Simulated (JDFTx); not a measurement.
## Geometry relaxation, with input and output: Sn (part 1 of 2)

The run: geometry relaxation of Sn (1 atom in the cell). Method and program: Kohn-Sham DFT of a periodic cell, TPSS, SG15-PBE-1.2, no spin polarisation (JDFTx 1.7.0 (patched build)).

The structure derives from a Materials Project entry.

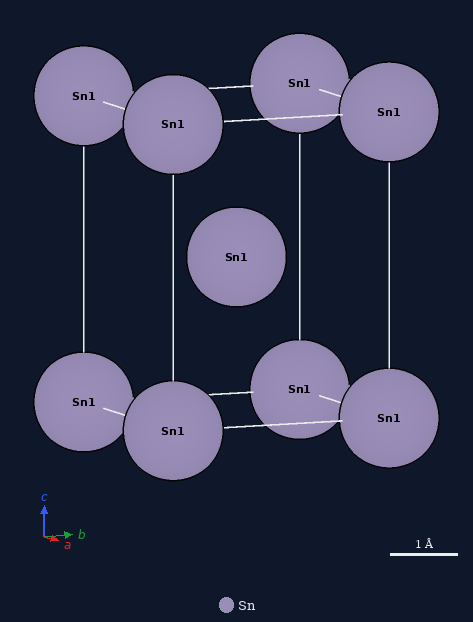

Figure 1. The input geometry (spheres-only view of the cell 2 times as large as that of the calculation, set on its symmetry axes, seen slightly off an axis; atoms are numbered from 1 in the order of the input).

Input
```
include Sn.lattice
coords-type Lattice
include Sn.ionpos

ion-species pseudo/Sn.upf
elec-cutoff 40
elec-ex-corr mgga-TPSS
kpoint-folding 3 3 3
elec-smearing Fermi 0.0018374661
elec-n-bands 13
electronic-SCF nIterations 100 energyDiffThreshold 1e-09
electronic-minimize nIterations 30 energyDiffThreshold 1e-7
forces-output-coords Cartesian
lattice-minimize nIterations 40 energyDiffThreshold 1e-6

dump-name run.$VAR
dump End Ecomponents EigStats BandEigs Kpoints Forces Stress
```

File Sn.lattice
```
lattice \
   -3.2626858535     3.2626858535     3.2626858535 \
    3.3552975514    -3.3552975514     3.3552975514 \
    4.4188259657     4.4188259657    -4.4188259657
```

File Sn.ionpos
```
ion Sn     0.0000000000     0.0000000000     0.0000000000 1
```

Run on 1 thread of Arm Neoverse V2, 24 GiB of memory available, shared host.

Command:
```bash
jdftx -c 1 -i Sn.in -o Sn.out
```

Output
```
*************** JDFTx 1.7.0 (patched build) ***************

Input parsed successfully to the following command list (including defaults):
[... the input with its defaults ...]

---------- Setting up symmetries ----------

Found 8 point-group symmetries of the bravais lattice
Found 8 space-group symmetries with basis
Applied RMS atom displacement 0 bohrs to make symmetries exact.

---------- Initializing the Grid ----------
R =
[     -3.26269      3.26269      3.26269  ]
[       3.3553      -3.3553       3.3553  ]
[      4.41883      4.41883     -4.41883  ]
unit cell volume = 193.497
G =
[ 1.89014e-17   0.936308   0.710956  ]
[   0.962885 3.9396e-19   0.710956  ]
[   0.962885   0.936308 -1.83826e-17  ]
Minimum fftbox size, Smin = [  40  40  40  ]
Chosen fftbox size, S = [  40  40  40  ]

---------- Exchange Correlation functional ----------
Initalized TPSS mGGA exchange.
Initalized TPSS mGGA correlation.

---------- Setting up pseudopotentials ----------
Width of ionic core gaussian charges (only for fluid interactions / plotting) set to 0

Reading pseudopotential file 'pseudo/Sn.upf':
  'Sn' pseudopotential, 'PBE' functional
  Generated using ONCVPSP code by D. R. Hamann
  14 valence electrons, 0 orbitals, 6 projectors, 602 radial grid points, with lMax = 2
  Core radius for overlap checks: 2.76 bohrs.

Initialized 1 species with 1 total atoms.

Folded 1 k-points by 3x3x3 to 27 k-points.

---------- Setting up k-points, bands, fillings ----------
Reduced to 8 k-points under symmetry.
Computing the number of bands and number of electrons
Calculating initial fillings.
nElectrons:  14.000000   nBands: 13   nStates: 8

----- Setting up reduced wavefunction bases (one per k-point) -----
average nbasis = 2337.148 , ideal nbasis = 2338.068

---------- Setting up ewald sum ----------
Optimum gaussian width for ewald sums = 2.281676 bohr.
Real space sum over 2197 unit cells with max indices [  6  6  6  ]
Reciprocal space sum over 2197 terms with max indices [  6  6  6  ]

---------- Allocating electronic variables ----------
Initializing wave functions:  (No orbitals for LCAO)  bandwidth-limited random numbers

--------- Lattice Minimization ---------

Setting the auxilliary hamiltonian equal to the subspace hamiltonian.

-------- Electronic minimization -----------
Will mix electronic and kinetic density at each iteration.
	FillingsUpdate:  mu: +0.898441116  nElectrons: 14.000000
	FillingsUpdate:  mu: -0.226310310  nElectrons: 14.000000
SCF: Cycle:  0   F: -55.839118436806487   dF: -1.621e+01   |Residual|: 4.798e+00   |deigs|: 1.394e+00
	FillingsUpdate:  mu: +0.128111756  nElectrons: 14.000000
SCF: Cycle:  1   F: -58.407807721794200   dF: -2.569e+00   |Residual|: 5.816e+00   |deigs|: 2.575e-01
	FillingsUpdate:  mu: -0.012699941  nElectrons: 14.000000
SCF: Cycle:  2   F: -57.282712252148222   dF: +1.125e+00   |Residual|: 8.403e+00   |deigs|: 2.294e-01
	FillingsUpdate:  mu: +0.484272182  nElectrons: 14.000000
SCF: Cycle:  3   F: -59.873620909030812   dF: -2.591e+00   |Residual|: 1.511e+00   |deigs|: 1.271e+00
	FillingsUpdate:  mu: +0.402225682  nElectrons: 14.000000
SCF: Cycle:  4   F: -60.205585021831602   dF: -3.320e-01   |Residual|: 5.871e-01   |deigs|: 2.173e-01
	FillingsUpdate:  mu: +0.388989752  nElectrons: 14.000000
SCF: Cycle:  5   F: -60.220335111277706   dF: -1.475e-02   |Residual|: 2.964e-01   |deigs|: 5.181e-02
	FillingsUpdate:  mu: +0.388111321  nElectrons: 14.000000
SCF: Cycle:  6   F: -60.220397028823079   dF: -6.192e-05   |Residual|: 2.222e-01   |deigs|: 1.442e-03
	FillingsUpdate:  mu: +0.387727850  nElectrons: 14.000000
SCF: Cycle:  7   F: -60.220731776949492   dF: -3.347e-04   |Residual|: 1.301e-02   |deigs|: 6.322e-03
	FillingsUpdate:  mu: +0.387178717  nElectrons: 14.000000
SCF: Cycle:  8   F: -60.220765979154464   dF: -3.420e-05   |Residual|: 1.963e-02   |deigs|: 2.684e-03
	FillingsUpdate:  mu: +0.386922291  nElectrons: 14.000000
SCF: Cycle:  9   F: -60.220768284412415   dF: -2.305e-06   |Residual|: 1.338e-03   |deigs|: 5.096e-04
	FillingsUpdate:  mu: +0.386913257  nElectrons: 14.000000
SCF: Cycle: 10   F: -60.220768397397585   dF: -1.130e-07   |Residual|: 7.108e-04   |deigs|: 1.083e-04
	FillingsUpdate:  mu: +0.386924826  nElectrons: 14.000000
SCF: Cycle: 11   F: -60.220768426238671   dF: -2.884e-08   |Residual|: 9.083e-05   |deigs|: 5.724e-05
	FillingsUpdate:  mu: +0.386926498  nElectrons: 14.000000
SCF: Cycle: 12   F: -60.220768427588411   dF: -1.350e-09   |Residual|: 8.189e-05   |deigs|: 1.310e-05
	FillingsUpdate:  mu: +0.386926576  nElectrons: 14.000000
SCF: Cycle: 13   F: -60.220768428085186   dF: -4.968e-10   |Residual|: 5.392e-05   |deigs|: 1.231e-05
	FillingsUpdate:  mu: +0.386926272  nElectrons: 14.000000
SCF: Cycle: 14   F: -60.220768428148325   dF: -6.314e-11   |Residual|: 1.579e-05   |deigs|: 8.830e-06
SCF: Converged (|Delta E|<1.000000e-09 for 2 iters).

Setting wave functions to eigenvectors of Hamiltonian
# Lattice vectors:
R =
[     -3.26269      3.26269      3.26269  ]
[       3.3553      -3.3553       3.3553  ]
[      4.41883      4.41883     -4.41883  ]
unit cell volume = 193.497

# Strain tensor in Cartesian coordinates:
[            0            0            0  ]
[            0            0            0  ]
[            0            0            0  ]

# Stress tensor in Cartesian coordinates [Eh/a0^3]:
[  0.000426123            0            0  ]
[            0  0.000119227            0  ]
[            0            0  7.45004e-05  ]

# Ionic positions in lattice coordinates:
ion Sn   0.000000000000000   0.000000000000000   0.000000000000000 1

# Forces in Cartesian coordinates:
force Sn   0.000000000000000   0.000000000000000   0.000000000000000 1

# Energy components:
   Eewald =      -48.9324109239531779
       EH =       11.1162995568109135
     Eloc =      -31.5531425787079733
      Enl =      -15.0475740701773582
      Exc =       -7.2293017129816501
       KE =       31.4260066190302787
-------------------------------------
     Etot =      -60.2201231099789709
       TS =        0.0006453181693543
-------------------------------------
        F =      -60.2207684281483253

LatticeMinimize: Iter:   0  F: -60.220768428148325  |grad|_K:  1.501e-02

-------- Electronic minimization -----------
Will mix electronic and kinetic density at each iteration.
	FillingsUpdate:  mu: +0.386926272  nElectrons: 14.000000
	FillingsUpdate:  mu: +0.389094581  nElectrons: 14.000000
SCF: Cycle:  0   F: -60.220957691827969   dF: -2.669e-04   |Residual|: 3.972e-02   |deigs|: 2.552e-05
	FillingsUpdate:  mu: +0.388897674  nElectrons: 14.000000
SCF: Cycle:  1   F: -60.220982060331096   dF: -2.437e-05   |Residual|: 2.104e-02   |deigs|: 1.371e-03
	FillingsUpdate:  mu: +0.388694853  nElectrons: 14.000000
SCF: Cycle:  2   F: -60.220992109146017   dF: -1.005e-05   |Residual|: 4.512e-03   |deigs|: 1.405e-03
	FillingsUpdate:  mu: +0.388753232  nElectrons: 14.000000
SCF: Cycle:  3   F: -60.220992957430219   dF: -8.483e-07   |Residual|: 2.934e-03   |deigs|: 4.990e-04
	FillingsUpdate:  mu: +0.388713646  nElectrons: 14.000000
SCF: Cycle:  4   F: -60.220993170176719   dF: -2.127e-07   |Residual|: 2.435e-04   |deigs|: 2.026e-04
	FillingsUpdate:  mu: +0.388715216  nElectrons: 14.000000
SCF: Cycle:  5   F: -60.220993180802402   dF: -1.063e-08   |Residual|: 2.275e-04   |deigs|: 4.122e-06
	FillingsUpdate:  mu: +0.388715893  nElectrons: 14.000000
SCF: Cycle:  6   F: -60.220993182759415   dF: -1.957e-09   |Residual|: 9.661e-05   |deigs|: 5.746e-06
	FillingsUpdate:  mu: +0.388716971  nElectrons: 14.000000
SCF: Cycle:  7   F: -60.220993183378646   dF: -6.192e-10   |Residual|: 1.647e-05   |deigs|: 8.276e-06
	FillingsUpdate:  mu: +0.388717564  nElectrons: 14.000000
SCF: Cycle:  8   F: -60.220993183472352   dF: -9.371e-11   |Residual|: 9.223e-06   |deigs|: 4.329e-06
SCF: Converged (|Delta E|<1.000000e-09 for 2 iters).

Setting wave functions to eigenvectors of Hamiltonian
LatticeMinimize: 	Wolfe criterion not satisfied: alpha: 1  (E-E0)/|gdotd0|: -0.9974  gdotd/gdotd0: 0.991881 (taking cubic step)

-------- Electronic minimization -----------
Will mix electronic and kinetic density at each iteration.
	FillingsUpdate:  mu: +0.388717564  nElectrons: 14.000000
	FillingsUpdate:  mu: +0.393048320  nElectrons: 14.000000
SCF: Cycle:  0   F: -60.221294210012758   dF: -1.071e-03   |Residual|: 7.971e-02   |deigs|: 8.534e-05
	FillingsUpdate:  mu: +0.392643130  nElectrons: 14.000000
SCF: Cycle:  1   F: -60.221394698082889   dF: -1.005e-04   |Residual|: 4.187e-02   |deigs|: 2.737e-03
	FillingsUpdate:  mu: +0.392233986  nElectrons: 14.000000
SCF: Cycle:  2   F: -60.221433948768123   dF: -3.925e-05   |Residual|: 9.352e-03   |deigs|: 2.748e-03
	FillingsUpdate:  mu: +0.392312956  nElectrons: 14.000000
SCF: Cycle:  3   F: -60.221435853791412   dF: -1.905e-06   |Residual|: 3.611e-03   |deigs|: 7.291e-04
	FillingsUpdate:  mu: +0.392267103  nElectrons: 14.000000
SCF: Cycle:  4   F: -60.221436096527498   dF: -2.427e-07   |Residual|: 6.844e-04   |deigs|: 1.535e-04
	FillingsUpdate:  mu: +0.392271308  nElectrons: 14.000000
SCF: Cycle:  5   F: -60.221436101524283   dF: -4.997e-09   |Residual|: 5.577e-04   |deigs|: 6.776e-06
	FillingsUpdate:  mu: +0.392271661  nElectrons: 14.000000
SCF: Cycle:  6   F: -60.221436108125516   dF: -6.601e-09   |Residual|: 8.753e-05   |deigs|: 1.723e-05
	FillingsUpdate:  mu: +0.392270621  nElectrons: 14.000000
SCF: Cycle:  7   F: -60.221436108389909   dF: -2.644e-10   |Residual|: 5.842e-05   |deigs|: 7.367e-06
	FillingsUpdate:  mu: +0.392270945  nElectrons: 14.000000
SCF: Cycle:  8   F: -60.221436108511298   dF: -1.214e-10   |Residual|: 3.093e-06   |deigs|: 3.606e-06
SCF: Converged (|Delta E|<1.000000e-09 for 2 iters).

Setting wave functions to eigenvectors of Hamiltonian
LatticeMinimize: 	Wolfe criterion not satisfied: alpha: 3  (E-E0)/|gdotd0|: -2.96297  gdotd/gdotd0: 0.967177 (taking cubic step)

-------- Electronic minimization -----------
Will mix electronic and kinetic density at each iteration.
	FillingsUpdate:  mu: +0.392270945  nElectrons: 14.000000
	FillingsUpdate:  mu: +0.400912042  nElectrons: 14.000000
SCF: Cycle:  0   F: -60.221712759704204   dF: -4.317e-03   |Residual|: 1.606e-01   |deigs|: 3.444e-04
	FillingsUpdate:  mu: +0.400072490  nElectrons: 14.000000
SCF: Cycle:  1   F: -60.222115524381664   dF: -4.028e-04   |Residual|: 8.409e-02   |deigs|: 5.449e-03
	FillingsUpdate:  mu: +0.399226534  nElectrons: 14.000000
SCF: Cycle:  2   F: -60.222271624874871   dF: -1.561e-04   |Residual|: 1.834e-02   |deigs|: 5.434e-03
	FillingsUpdate:  mu: +0.399381885  nElectrons: 14.000000
SCF: Cycle:  3   F: -60.222278922747620   dF: -7.298e-06   |Residual|: 7.023e-03   |deigs|: 1.415e-03
	FillingsUpdate:  mu: +0.399290093  nElectrons: 14.000000
SCF: Cycle:  4   F: -60.222279800289058   dF: -8.775e-07   |Residual|: 1.411e-03   |deigs|: 2.769e-04
	FillingsUpdate:  mu: +0.399297624  nElectrons: 14.000000
SCF: Cycle:  5   F: -60.222279819889756   dF: -1.960e-08   |Residual|: 1.090e-03   |deigs|: 9.601e-06
	FillingsUpdate:  mu: +0.399298934  nElectrons: 14.000000
SCF: Cycle:  6   F: -60.222279844089769   dF: -2.420e-08   |Residual|: 1.442e-04   |deigs|: 3.250e-05
	FillingsUpdate:  mu: +0.399296955  nElectrons: 14.000000
SCF: Cycle:  7   F: -60.222279844788616   dF: -6.988e-10   |Residual|: 1.236e-04   |deigs|: 1.279e-05
	FillingsUpdate:  mu: +0.399297619  nElectrons: 14.000000
SCF: Cycle:  8   F: -60.222279845288774   dF: -5.002e-10   |Residual|: 6.903e-06   |deigs|: 7.048e-06
SCF: Converged (|Delta E|<1.000000e-09 for 2 iters).

Setting wave functions to eigenvectors of Hamiltonian
# Lattice vectors:
R =
[     -3.20667      3.20667      3.20667  ]
[      3.33912     -3.33912      3.33912  ]
[      4.40551      4.40551     -4.40551  ]
unit cell volume = 188.688

# Strain tensor in Cartesian coordinates:
[   -0.0171678            0            0  ]
[            0  -0.00482057            0  ]
[            0            0  -0.00301375  ]

# Stress tensor in Cartesian coordinates [Eh/a0^3]:
[  0.000395617            0            0  ]
[            0  9.27857e-05            0  ]
[            0            0  5.88656e-05  ]

# Ionic positions in lattice coordinates:
ion Sn   0.000000000000000   0.000000000000000   0.000000000000000 1

# Forces in Cartesian coordinates:
force Sn  -0.000000000000000   0.000000000000000   0.000000000000000 1

# Energy components:
   Eewald =      -49.3411280445633196
       EH =       10.9077908381299444
     Eloc =      -30.9414074629388587
      Enl =      -15.0480468608220335
      Exc =       -7.2361298389298323
       KE =       31.4370976403407063
-------------------------------------
     Etot =      -60.2218237287833915
       TS =        0.0004561165053850
-------------------------------------
        F =      -60.2222798452887744

LatticeMinimize: Iter:   1  F: -60.222279845288774  |grad|_K:  1.339e-02  alpha:  7.000e+00  linmin: -9.989e-01

-------- Electronic minimization -----------
Will mix electronic and kinetic density at each iteration.
	FillingsUpdate:  mu: +0.399297619  nElectrons: 14.000000
	FillingsUpdate:  mu: +0.520845463  nElectrons: 14.000000
SCF: Cycle:  0   F: -60.135845468104129   dF: -8.135e-01   |Residual|: 2.205e+00   |deigs|: 5.820e-02
	FillingsUpdate:  mu: +0.515432208  nElectrons: 14.000000
SCF: Cycle:  1   F: -60.201526431513976   dF: -6.568e-02   |Residual|: 1.107e+00   |deigs|: 6.102e-02
	FillingsUpdate:  mu: +0.517100503  nElectrons: 14.000000
SCF: Cycle:  2   F: -60.220181478338240   dF: -1.866e-02   |Residual|: 1.651e-01   |deigs|: 5.360e-02
	FillingsUpdate:  mu: +0.512587538  nElectrons: 14.000000
SCF: Cycle:  3   F: -60.223801457292403   dF: -3.620e-03   |Residual|: 8.648e-02   |deigs|: 1.603e-02
	FillingsUpdate:  mu: +0.512250734  nElectrons: 14.000000
SCF: Cycle:  4   F: -60.223907237500576   dF: -1.058e-04   |Residual|: 1.085e-02   |deigs|: 5.696e-03
	FillingsUpdate:  mu: +0.511900761  nElectrons: 14.000000
SCF: Cycle:  5   F: -60.223915880248384   dF: -8.643e-06   |Residual|: 3.289e-03   |deigs|: 1.766e-03
	FillingsUpdate:  mu: +0.511781914  nElectrons: 14.000000
SCF: Cycle:  6   F: -60.223916957411717   dF: -1.077e-06   |Residual|: 1.496e-03   |deigs|: 7.463e-04
	FillingsUpdate:  mu: +0.511785298  nElectrons: 14.000000
SCF: Cycle:  7   F: -60.223917030184062   dF: -7.277e-08   |Residual|: 2.245e-04   |deigs|: 4.400e-04
	FillingsUpdate:  mu: +0.511788218  nElectrons: 14.000000
SCF: Cycle:  8   F: -60.223917045432543   dF: -1.525e-08   |Residual|: 1.746e-04   |deigs|: 4.568e-04
	FillingsUpdate:  mu: +0.511789007  nElectrons: 14.000000
SCF: Cycle:  9   F: -60.223917046682935   dF: -1.250e-09   |Residual|: 2.729e-05   |deigs|: 2.529e-04
	FillingsUpdate:  mu: +0.511789226  nElectrons: 14.000000
SCF: Cycle: 10   F: -60.223917046914799   dF: -2.319e-10   |Residual|: 8.324e-06   |deigs|: 1.639e-04
	FillingsUpdate:  mu: +0.511789277  nElectrons: 14.000000
SCF: Cycle: 11   F: -60.223917046949893   dF: -3.509e-11   |Residual|: 2.090e-06   |deigs|: 9.774e-05
SCF: Converged (|Delta E|<1.000000e-09 for 2 iters).
```
